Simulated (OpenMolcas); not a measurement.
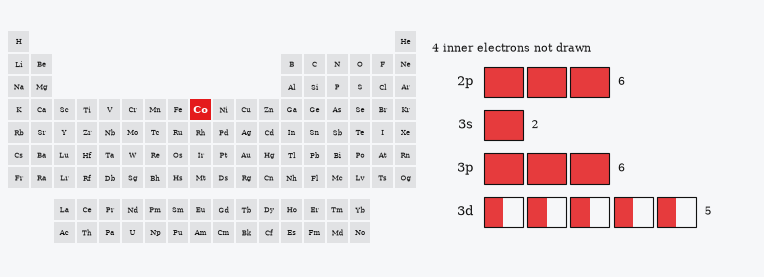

Figure 1. Left, the place of cobalt in the periodic table; right, the outer shells of the leading configuration of the lowest level: a box for each of the 2l + 1 orbitals, shaded by the share of the shell that is filled, with the electron count at the right.

## Multiconfigurational calculation for Co⁴⁺

Co⁴⁺, among 6 point charges of −1.1 e at 2.07 Å, trigonal prism (D3h), axial distortion 0.88, whose field is part of the energies. Computed at this level: state-averaged SS-CASPT2, IPEA shift 0.25, imaginary shift 0.1 hartree, closed shells 3s 3p correlated, active space 5 electrons in the shell 3d, basis ANO-RCC-VDZP, DKH2 scalar Hamiltonian, spin-orbit coupling by RASSI with atomic mean-field integrals (OpenMolcas).

The program's output (extracts):
```
--- CASPT2 ---
Orbital specifications:
      -----------------------

      Symmetry species                           1
                                                 a
      Frozen orbitals                            5
      Inactive orbitals                          4
      Active orbitals                            5
      Secondary orbitals                        20
      Deleted orbitals                           0
      Number of basis functions                 34
Type of calculation                        SS-CASPT2
      Fock operator                              state-specific
      IPEA shift                                 0.25
      Real shift                                 0.00
      Imaginary shift                            0.10
      The input orbitals will be transformed to quasi-canonical
Reference energy:       -1394.7840739572
      E2 (Non-variational):      -0.2478809271
      Shift correction:          -0.0000453098
      E2 (Variational):          -0.2479262369
      Total energy:           -1395.0320001942
      Residual norm:              0.0000007147
      Reference weight:           0.96912
      Contributions to the CASPT2 correlation energy
      Active & Virtual Only:         -0.0450033564
      One Inactive Excited:          -0.1309654936
      Two Inactive Excited:          -0.0719120772
::    CASPT2 Root  1     Total energy:  -1395.03200019
--- CASPT2 ---
Orbital specifications:
      -----------------------

      Symmetry species                           1
                                                 a
      Frozen orbitals                            5
      Inactive orbitals                          4
      Active orbitals                            5
      Secondary orbitals                        20
      Deleted orbitals                           0
      Number of basis functions                 34
Type of calculation                        SS-CASPT2
      Fock operator                              state-specific
      IPEA shift                                 0.25
      Real shift                                 0.00
      Imaginary shift                            0.10
      The input orbitals will be transformed to quasi-canonical
Reference energy:       -1394.5934220585
      E2 (Non-variational):      -0.2581171751
      Shift correction:          -0.0000510172
      E2 (Variational):          -0.2581681924
      Total energy:           -1394.8515902509
      Residual norm:              0.0000002828
      Reference weight:           0.96715
      Contributions to the CASPT2 correlation energy
      Active & Virtual Only:         -0.0475580677
      One Inactive Excited:          -0.1398834201
      Two Inactive Excited:          -0.0706756873
Reference energy:       -1394.5934216884
      E2 (Non-variational):      -0.2581432208
      Shift correction:          -0.0000510591
      E2 (Variational):          -0.2581942799
      Total energy:           -1394.8516159683
      Residual norm:              0.0000002830
      Reference weight:           0.96714
      Contributions to the CASPT2 correlation energy
      Active & Virtual Only:         -0.0475843244
      One Inactive Excited:          -0.1398831958
      Two Inactive Excited:          -0.0706757006
::    CASPT2 Root  1     Total energy:  -1394.85159025
::    CASPT2 Root  2     Total energy:  -1394.85161597
::    CASPT2 Root  3     Total energy:  -1394.85100180
::    CASPT2 Root  4     Total energy:  -1394.85113415
::    CASPT2 Root  5     Total energy:  -1394.85017263
::    CASPT2 Root  6     Total energy:  -1394.85021614
::    CASPT2 Root  7     Total energy:  -1394.84962659
::    CASPT2 Root  8     Total energy:  -1394.84962659
::    CASPT2 Root  9     Total energy:  -1394.84866921
::    CASPT2 Root 10     Total energy:  -1394.83503218
::    CASPT2 Root 11     Total energy:  -1394.83503218
::    CASPT2 Root 12     Total energy:  -1394.83372443
::    CASPT2 Root 13     Total energy:  -1394.81444798
::    CASPT2 Root 14     Total energy:  -1394.81417517
::    CASPT2 Root 15     Total energy:  -1394.81426266
::    CASPT2 Root 16     Total energy:  -1394.81043580
::    CASPT2 Root 17     Total energy:  -1394.81043580
::    CASPT2 Root 18     Total energy:  -1394.73367508
::    CASPT2 Root 19     Total energy:  -1394.73228994
::    CASPT2 Root 20     Total energy:  -1394.73228969
::    CASPT2 Root 21     Total energy:  -1394.73202687
::    CASPT2 Root 22     Total energy:  -1394.73202686
::    CASPT2 Root 23     Total energy:  -1394.73162345
::    CASPT2 Root 24     Total energy:  -1394.73156640
--- CASPT2 ---
Orbital specifications:
      -----------------------

      Symmetry species                           1
                                                 a
      Frozen orbitals                            5
      Inactive orbitals                          4
      Active orbitals                            5
      Secondary orbitals                        20
      Deleted orbitals                           0
      Number of basis functions                 34
Type of calculation                        SS-CASPT2
      Fock operator                              state-specific
      IPEA shift                                 0.25
      Real shift                                 0.00
      Imaginary shift                            0.10
      The input orbitals will be transformed to quasi-canonical
Reference energy:       -1394.5109591582
      E2 (Non-variational):      -0.2554407234
      Shift correction:          -0.0000493277
      E2 (Variational):          -0.2554900511
      Total energy:           -1394.7664492094
      Residual norm:              0.0000001531
      Reference weight:           0.96781
      Contributions to the CASPT2 correlation energy
      Active & Virtual Only:         -0.0445481576
      One Inactive Excited:          -0.1477547755
      Two Inactive Excited:          -0.0631377904
Reference energy:       -1394.5109591580
      E2 (Non-variational):      -0.2553899094
      Shift correction:          -0.0000492756
      E2 (Variational):          -0.2554391850
      Total energy:           -1394.7663983431
      Residual norm:              0.0000001529
      Reference weight:           0.96783
      Contributions to the CASPT2 correlation energy
      Active & Virtual Only:         -0.0445363930
      One Inactive Excited:          -0.1477205505
      Two Inactive Excited:          -0.0631329659
::    CASPT2 Root  1     Total energy:  -1394.76644921
::    CASPT2 Root  2     Total energy:  -1394.76639834
::    CASPT2 Root  3     Total energy:  -1394.76632549
::    CASPT2 Root  4     Total energy:  -1394.76632462
::    CASPT2 Root  5     Total energy:  -1394.76652547
::    CASPT2 Root  6     Total energy:  -1394.76652619
::    CASPT2 Root  7     Total energy:  -1394.76579030
::    CASPT2 Root  8     Total energy:  -1394.76618590
::    CASPT2 Root  9     Total energy:  -1394.76613567
::    CASPT2 Root 10     Total energy:  -1394.76618981
::    CASPT2 Root 11     Total energy:  -1394.76618980
::    CASPT2 Root 12     Total energy:  -1394.76716233
::    CASPT2 Root 13     Total energy:  -1394.76716232
::    CASPT2 Root 14     Total energy:  -1394.75202312
::    CASPT2 Root 15     Total energy:  -1394.75199537
::    CASPT2 Root 16     Total energy:  -1394.75018728
::    CASPT2 Root 17     Total energy:  -1394.75018726
::    CASPT2 Root 18     Total energy:  -1394.74953636
::    CASPT2 Root 19     Total energy:  -1394.74228093
::    CASPT2 Root 20     Total energy:  -1394.74227954
::    CASPT2 Root 21     Total energy:  -1394.74417825
::    CASPT2 Root 22     Total energy:  -1394.74369231
::    CASPT2 Root 23     Total energy:  -1394.74369230
::    CASPT2 Root 24     Total energy:  -1394.73767324
::    CASPT2 Root 25     Total energy:  -1394.73778165
::    CASPT2 Root 26     Total energy:  -1394.72098541
::    CASPT2 Root 27     Total energy:  -1394.72098517
::    CASPT2 Root 28     Total energy:  -1394.72004699
::    CASPT2 Root 29     Total energy:  -1394.72012808
::    CASPT2 Root 30     Total energy:  -1394.71891342
```

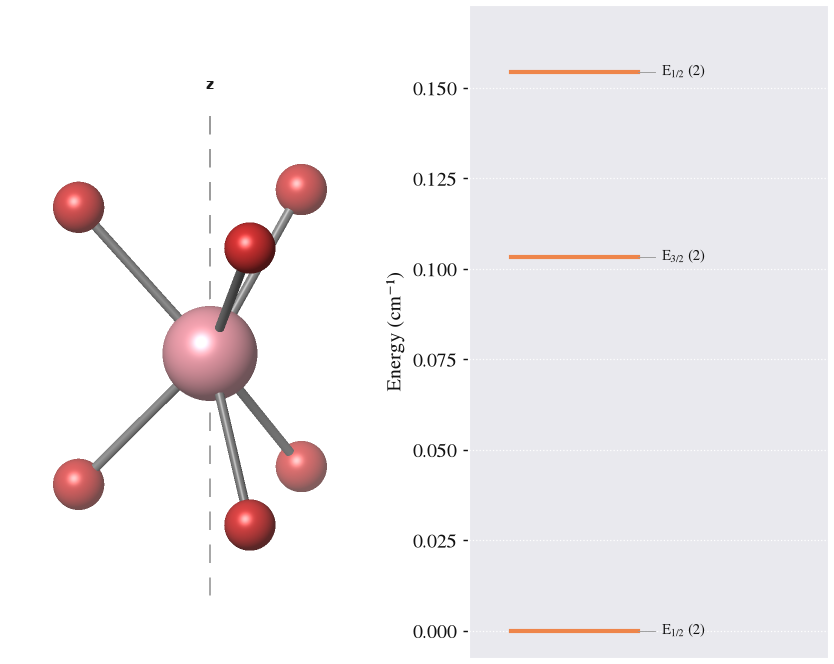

Figure 2. Co⁴⁺ (3d⁵) among 6 point charges of −1.1 e at 2.07 Å, arranged as: trigonal prism (D3h), axial distortion 0.88, with its levels. Labels give the representation in O, Td, D4 or D3 as the site allows (double group for half-integer spin) where it could be assigned and, in brackets, the degeneracy; spin-free states, where drawn, share the zero of the spin-orbit levels. The ground level is E₁/₂, a Kramers doublet, 100 % from states of spin multiplicity 6. Its principal g values are 0.00, 0.00 and 10.01, easy-axis. The next level lies at 0.10 cm⁻¹ (E₃/₂).

The input:
```
&GATEWAY
Coord
1

Co 0.0 0.0 0.0
Basis=ANO-RCC-VDZP
Group=NoSym
NoMove
AngMom=0.0 0.0 0.0
AMFI
XField
6 Angstrom 0
1.417223 0.000000 1.508767 -1.100000
-0.708612 1.227351 1.508767 -1.100000
-0.708612 -1.227351 1.508767 -1.100000
1.417223 0.000000 -1.508767 -1.100000
-0.708612 1.227351 -1.508767 -1.100000
-0.708612 -1.227351 -1.508767 -1.100000
&SEWARD
&RASSCF
FileOrb=start.orb
Symmetry=1
Spin=6
nActEl=5 0 0
Inactive=9
Ras2=5
CIRoot=1 1 1
SDav=1
CIMx=300
Iter=120 100
PrWF=0.3
OrbListing=Nothing
MaxOrb=0
>>> COPY $Project.JobIph JOB001
&RASSCF
FileOrb=start.orb
Symmetry=1
Spin=4
nActEl=5 0 0
Inactive=9
Ras2=5
CIRoot=24 24 1
SDav=24
CIMx=300
Iter=120 100
PrWF=0.3
OrbListing=Nothing
MaxOrb=0
>>> COPY $Project.JobIph JOB002
&RASSCF
FileOrb=start.orb
Symmetry=1
Spin=2
nActEl=5 0 0
Inactive=9
Ras2=5
CIRoot=75 75 1
SDav=75
CIMx=300
Iter=120 100
PrWF=0.3
OrbListing=Nothing
MaxOrb=0
>>> COPY $Project.JobIph JOB003
&RASSI
NrOfJobIphs=3 1 24 75
1
1 2 3 4 5 6 7 8 9 10 11 12 13 14 15 16 17 18 19 20 21 22 23 24
1 2 3 4 5 6 7 8 9 10 11 12 13 14 15 16 17 18 19 20 21 22 23 24 25 26 27
28 29 30 31 32 33 34 35 36 37 38 39 40 41 42 43 44 45 46 47 48 49 50 51
52 53 54 55 56 57 58 59 60 61 62 63 64 65 66 67 68 69 70 71 72 73 74 75
IphNames
JOB001
JOB002
JOB003
EJob
SpinOrbit
DIPRint=1.0
SOCoupling=1000.0
Subsets=2
Property=9
'ANGMOM' 1 'ANGMOM' 2 'ANGMOM' 3 'MLTPL  1' 1 'MLTPL  1' 2 'MLTPL  1' 3
'AMFI' 1 'AMFI' 2 'AMFI' 3
SOProperty=3
'ANGMOM' 1 'ANGMOM' 2 'ANGMOM' 3
>>> COPY JOB001 $Project.JobIph
&CASPT2
Multistate=1 1
Frozen=5
IPEA=0.25
Imaginary=0.1
MaxIter=60
WThr=0.0 0.3 0.05
PrWF=0.5
NoMix
>>> COPY JOB002 $Project.JobIph
&CASPT2
Multistate=24 1 2 3 4 5 6 7 8 9 10 11 12 13 14 15 16 17 18 19 20 21 22
23 24
NoMult
Frozen=5
IPEA=0.25
Imaginary=0.1
MaxIter=60
WThr=0.0 0.3 0.05
PrWF=0.5
NoMix
>>> COPY JOB003 $Project.JobIph
&CASPT2
Multistate=75 1 2 3 4 5 6 7 8 9 10 11 12 13 14 15 16 17 18 19 20 21 22
23 24 25 26 27 28 29 30 31 32 33 34 35 36 37 38 39 40 41 42 43 44 45 46
47 48 49 50 51 52 53 54 55 56 57 58 59 60 61 62 63 64 65 66 67 68 69 70
71 72 73 74 75
NoMult
Frozen=5
IPEA=0.25
Imaginary=0.1
MaxIter=60
WThr=0.0 0.3 0.05
PrWF=0.5
NoMix
```

The file start.orb holds starting orbitals from an earlier step. A driver script formed the levels outside the program, from RASSI's spin-orbit matrix and the CASPT2 energies (for multi-state variants, the effective Hamiltonian), averaged over the components of each term or state. The log and the time are those of the CASPT2 step.

Run as:
```bash
OMP_NUM_THREADS=1 MOLCAS_MEM=1689 MOLCAS_PROJECT=a pymolcas a.inp > a.log  # once for each step of the input, in one work folder
```

Key numbers:

- outcome: converged
- energy of the lowest spin-free term: −1395.03200 hartree
- energy of the lowest spin-orbit level: −1395.03226 hartree
- CASPT2 correlation energy: −0.2479 hartree
- largest spread among components of a term: 29.0 cm⁻¹
- lowest reference weight: 0.960
- hardware: 1 CPU thread, shared host
- wall time: 9 s

Remarks:

Caveats: point charges lack covalency, field too small at true ligand charges; small active space favours high spin, ground spin may be wrong.
